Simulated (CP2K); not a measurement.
**C2H3F3 (1,1,1-trifluoroethane) at r2SCAN/cc-pVDZ**

Aim: the energy change on altering one bond length of C2H3F3 (1,1,1-trifluoroethane) at r2SCAN/cc-pVDZ, from 2 runs. 

The calculation is run with CP2K 2026.2.

3 further runs of the same task are left out: 3 that didn't finish.

**Measured values to compare with.**

From NIST CCCBDB, for the gas: dipole moment 2.32 D.

The results are compared with them further down.

## Step 1: The molecule

C2H3F3 has 8 atoms, charge 0, and is taken as a singlet. SMILES: `CC(F)(F)F`. Geometry: relaxed at PBE0-D4/def2-TZVP.

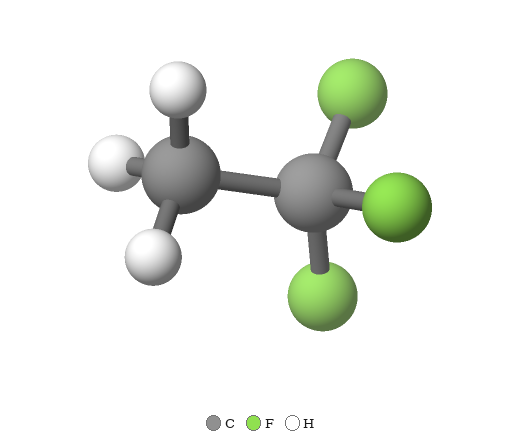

The structure, seen from a chosen angle (carbon grey, fluorine green, hydrogen white).

## Step 2: A single-point energy at r2SCAN/cc-pVDZ

The input, molecule.xyz:

```xyz
8

C     -0.615400    -0.141500     0.471500
C      0.557600     0.109900    -0.423700
F      1.692800    -0.382000     0.093900
F      0.395200    -0.458200    -1.627700
F      0.754200     1.420300    -0.629900
H     -0.441600     0.335800     1.434900
H     -0.738000    -1.214600     0.611200
H     -1.512600     0.273100     0.014000
```

The input, job.inp:

```
&GLOBAL
   PROJECT job
   RUN_TYPE ENERGY
   PRINT_LEVEL MEDIUM
&END

&FORCE_EVAL
   METHOD QUICKSTEP
   &DFT
      BASIS_SET_FILE_NAME ./cc_pvdz.basis
      POTENTIAL_FILE_NAME POTENTIAL
      &QS
         METHOD GAPW
         EPS_DEFAULT 1.0E-10
      &END
      &MGRID
         CUTOFF 280
         REL_CUTOFF 50
         NGRIDS 4
      &END
      &POISSON
         PERIODIC NONE
         POISSON_SOLVER MULTIPOLE
      &END
      &SCF
         SCF_GUESS ATOMIC
         EPS_SCF 1.0E-06
         MAX_SCF 50
         &OT
            MINIMIZER DIIS
            PRECONDITIONER FULL_ALL
         &END
         &OUTER_SCF
            EPS_SCF 1.0E-06
            MAX_SCF 10
         &END
      &END
      &XC
         &XC_FUNCTIONAL
            &MGGA_X_R2SCAN
            &END
            &MGGA_C_R2SCAN
            &END
         &END
      &END
      &PRINT
         &MOMENTS
            PERIODIC F
            REFERENCE COM
            MAX_MOMENT 1
         &END
         &MO_CUBES
            NLUMO 3
            NHOMO -1
            WRITE_CUBE F
         &END
         &LOWDIN ON
         &END
         &HIRSHFELD OFF
         &END
         &MO_MOLDEN ON
            NDIGITS 8
            NLUMO 3
         &END
      &END
   &END
   &SUBSYS
      &CELL
         ABC 10.2 9.6 10.1
         PERIODIC NONE
      &END
      &TOPOLOGY
         COORD_FILE_NAME molecule.xyz
         COORD_FILE_FORMAT XYZ
         &CENTER_COORDINATES
         &END
      &END
      &KIND C
         BASIS_SET cc-pVDZ
         POTENTIAL ALL
         LEBEDEV_GRID 194
         RADIAL_GRID 100
      &END
      &KIND F
         BASIS_SET cc-pVDZ
         POTENTIAL ALL
         LEBEDEV_GRID 194
         RADIAL_GRID 100
      &END
      &KIND H
         BASIS_SET cc-pVDZ
         POTENTIAL ALL
         LEBEDEV_GRID 194
         RADIAL_GRID 100
      &END
   &END
&END
```

Launch:

```console
$ OMP_NUM_THREADS=1 cp2k.psmp -i job.inp -o job.out
```

What it wrote:

```text
CP2K| version string:                                       CP2K version 2026.2
[...]
 GLOBAL| Method name                                                        CP2K
[...]
 GLOBAL| Run type                                                         ENERGY
[...]
 DFT| Spin restricted Kohn-Sham (RKS) calculation                            RKS
 DFT| Multiplicity                                                             1
[...]
 DFT| Charge                                                                   0
[...]
 FUNCTIONAL| MGGA_X_R2SCAN:
[...]
 FUNCTIONAL| MGGA_C_R2SCAN:
[...]
 QS| Method:                                                                GAPW
[...]
 QS| Density cutoff [a.u.]:                                                140.0
[...]
 QS| Relative density cutoff [a.u.]:                                        25.0
[...]
                             - Atoms:                                          8
[...]
                             - Spherical basis functions:                     85
[...]
 Number of electrons:                                                         42
[...]
     1 OT DIIS     0.15E+00    1.4     0.26826956      -364.4907753083 -3.64E+02
[...]
    30 OT DIIS     0.15E+00    1.4     0.00000090      -377.4161683240 -9.87E-10
  *** SCF run converged in    30 steps ***
[...]
  Overlap energy of the core charge distribution:               0.00000286724713
  Self energy of the core charge distribution:               -376.14708416910514
  Core Hamiltonian energy:                                    -27.04867726092339
  Hartree energy:                                              84.45823198595954
  Exchange-correlation energy:                                -15.26863165126067
[...]
                     Mulliken Population Analysis
 #  Atom  Element  Kind  Atomic population                           Net charge
       1     C        1          6.086628                             -0.086628
       2     C        1          5.573305                              0.426695
       3     F        2          9.178346                             -0.178346
       4     F        2          9.178359                             -0.178359
       5     F        2          9.178099                             -0.178099
       6     H        3          0.935053                              0.064947
       7     H        3          0.935226                              0.064774
       8     H        3          0.934984                              0.065016
 # Total charge                             42.000000                  0.000000
[...]
  Dipole moment [Debye]
    X= -0.1647901E+01 Y= -0.3524925E+00 Z=  0.1258000E+01  Total=      2.1029487
[...]
 HOMO - LUMO gap [eV] :   11.371898
 ENERGY| Total FORCE_EVAL ( QS ) energy [hartree]           -377.416168323997624
[...]
```

It took 46 s on 1 thread of Arm Neoverse V1, shared host; peak memory 0.61 GiB.

## Step 3: The distorted shape, same level

The input, calc.inp:

```
&FORCE_EVAL
  METHOD Quickstep
  &DFT
    BASIS_SET_FILE_NAME ./cc_pvdz.basis
    POTENTIAL_FILE_NAME POTENTIAL
    ! Quickstep
    &QS
      METHOD GAPW
      EPS_DEFAULT 1.0E-10
    &END
    &MGRID
      CUTOFF 280
      REL_CUTOFF 50
      NGRIDS 4
    &END
    ! isolated system
    &POISSON
      PERIODIC NONE
      POISSON_SOLVER MULTIPOLE
    &END
    ! SCF settings
    &SCF
      SCF_GUESS ATOMIC
      EPS_SCF 1.0E-07
      MAX_SCF 150
      ADDED_MOS 5
      &DIAGONALIZATION
        ALGORITHM STANDARD
      &END
      &MIXING
        METHOD DIRECT_P_MIXING
        ALPHA 0.4
      &END
    &END
    ! exchange and correlation
    &XC
      &XC_FUNCTIONAL
        &MGGA_X_R2SCAN
        &END
        &MGGA_C_R2SCAN
        &END
      &END
    &END
    &PRINT
      &MOMENTS
        PERIODIC F
        REFERENCE COM
        MAX_MOMENT 1
      &END
      &MO ON
        ENERGIES T
        OCCUPATION_NUMBERS T
        NDIGITS 6
        &EACH
          QS_SCF 0
        &END
        ADD_LAST NUMERIC
      &END
      &LOWDIN ON
      &END
      &HIRSHFELD OFF
      &END
    &END
  &END
  ! atoms, cell and kinds
  &SUBSYS
    ! box in angstrom
    &CELL
      ABC 10.8 9.8 10.5
      PERIODIC NONE
    &END
    &COORD
      SCALED T
      C    0.40752139   0.46865265   0.57540138
      C    0.57044157   0.50713306   0.44751290
      F    0.67555269   0.45693918   0.49680814
      F    0.55540454   0.44916367   0.33284624
      F    0.58864528   0.64084735   0.42787481
      H    0.42361398   0.51735673   0.66715376
      H    0.39616954   0.35915265   0.58870614
      H    0.32444731   0.51095878   0.53182995
    &END
    &KIND C
      BASIS_SET cc-pVDZ
      POTENTIAL ALL
      LEBEDEV_GRID 194
      RADIAL_GRID 100
    &END
    &KIND F
      BASIS_SET cc-pVDZ
      POTENTIAL ALL
      LEBEDEV_GRID 194
      RADIAL_GRID 100
    &END
    &KIND H
      BASIS_SET cc-pVDZ
      POTENTIAL ALL
      LEBEDEV_GRID 194
      RADIAL_GRID 100
    &END
  &END
&END

&GLOBAL
  PROJECT_NAME calc
  RUN_TYPE ENERGY
  PRINT_LEVEL MEDIUM
&END
```

Launch:

```console
$ OMP_NUM_THREADS=1 cp2k.psmp -i calc.inp -o calc.out
```

What it wrote:

```text
CP2K| version string:                                       CP2K version 2026.2
[...]
 GLOBAL| Method name                                                        CP2K
[...]
 GLOBAL| Run type                                                         ENERGY
[...]
 DFT| Spin restricted Kohn-Sham (RKS) calculation                            RKS
 DFT| Multiplicity                                                             1
[...]
 DFT| Charge                                                                   0
[...]
 FUNCTIONAL| MGGA_X_R2SCAN:
[...]
 FUNCTIONAL| MGGA_C_R2SCAN:
[...]
 QS| Method:                                                                GAPW
[...]
 QS| Density cutoff [a.u.]:                                                140.0
[...]
 QS| Relative density cutoff [a.u.]:                                        25.0
[...]
                             - Atoms:                                          8
[...]
                             - Spherical basis functions:                     85
[...]
 Number of electrons:                                                         42
[...]
     1 P_Mix/Diag. 0.40E+00    1.4     0.96276688      -377.7692960670 -3.78E+02
[...]
    17 DIIS/Diag.  0.30E-07    1.5     0.00000009      -377.3154970409 -7.39E-13
  *** SCF run converged in    17 steps ***
[...]
  Overlap energy of the core charge distribution:               0.00000274226644
  Self energy of the core charge distribution:               -376.14708416910514
  Core Hamiltonian energy:                                    -27.57846972725760
  Hartree energy:                                              84.99521131027895
  Exchange-correlation energy:                                -15.08348995514577
[...]
                     Mulliken Population Analysis
 #  Atom  Element  Kind  Atomic population                           Net charge
       1     C        1          6.205429                             -0.205429
       2     C        1          5.582101                              0.417899
       3     F        2          9.148984                             -0.148984
       4     F        2          9.148952                             -0.148952
       5     F        2          9.148642                             -0.148642
       6     H        3          0.921923                              0.078077
       7     H        3          0.921999                              0.078001
       8     H        3          0.921970                              0.078030
 # Total charge                             42.000000                  0.000000
[...]
  Dipole moment [Debye]
    X= -0.1383353E+01 Y= -0.2960745E+00 Z=  0.1056315E+01  Total=      1.7655389
 ENERGY| Total FORCE_EVAL ( QS ) energy [hartree]           -377.315497040907360
[...]
```

Wall time 27 s (1 thread of Arm Neoverse V1, shared host); peak memory 0.66 GiB.

## Step 4: Results

At r2SCAN/cc-pVDZ:

| quantity | value |
| --- | --- |
| first shape: total energy | -377.41617 Eh |
| first shape: dipole moment | 2.10 D |
| first shape: HOMO energy | -9.21 eV |
| first shape: LUMO energy | 2.17 eV |
| first shape: HOMO–LUMO gap | 11.37 eV |
| distorted shape: total energy | -377.31550 Eh |
| distorted shape: dipole moment | 1.77 D |
| distorted shape: HOMO energy | -7.44 eV |
| distorted shape: LUMO energy | -2.12 eV |
| distorted shape: HOMO–LUMO gap | 5.32 eV |
| energy change with the C1–C2 bond stretched from 1.497 to 2.245 Å | 2.739 eV |

In words: With the C1–C2 bond stretched from 1.497 to 2.245 Å the energy rises by 2.74 eV (63 kcal/mol). The first shape isn't relaxed at this level, so the change isn't measured from a minimum. Experiment gives 2.32 D for the dipole moment (NIST CCCBDB), so the computed value is 0.22 D (9 %) too low.
